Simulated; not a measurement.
# GdInPt: which moments are parallel?

GdInPt, hexagonal, space group P6̄2m (No. 189). Collinear spins, PBEsol+U. Red arrows stand for moments up, blue ones for moments down; the arrows' direction in space is only a way to draw them. Other atoms are drawn small. Thin lines mark a cell that repeats in the calculation.

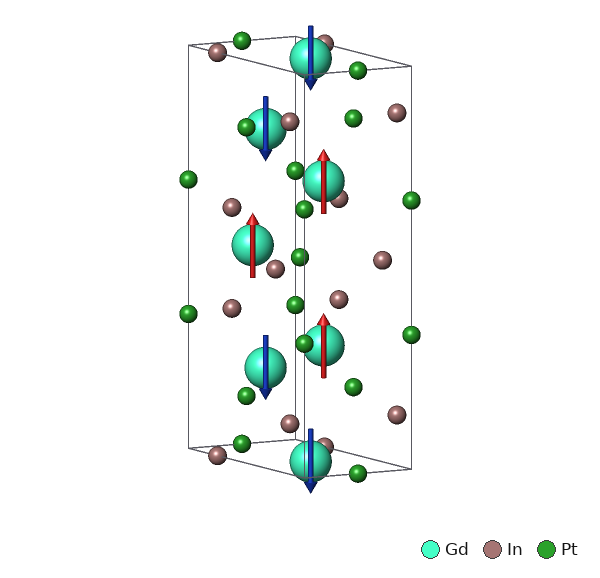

The Gd atoms carry 7.13 μB each, as the program attributes them to the atoms. Counted once each, as many moments point up as down, so the order is antiferromagnetic; the picture shows some atoms more than once. Whether this order is the lowest in energy takes runs of other orders to tell.

The run (SCF, PBEsol+U, spin-polarised, GdInPt, 18 atoms, k-mesh 6×3×10, cutoff 420 eV) took 6.2 min on 8 threads of Arm Neoverse N1, shared host.
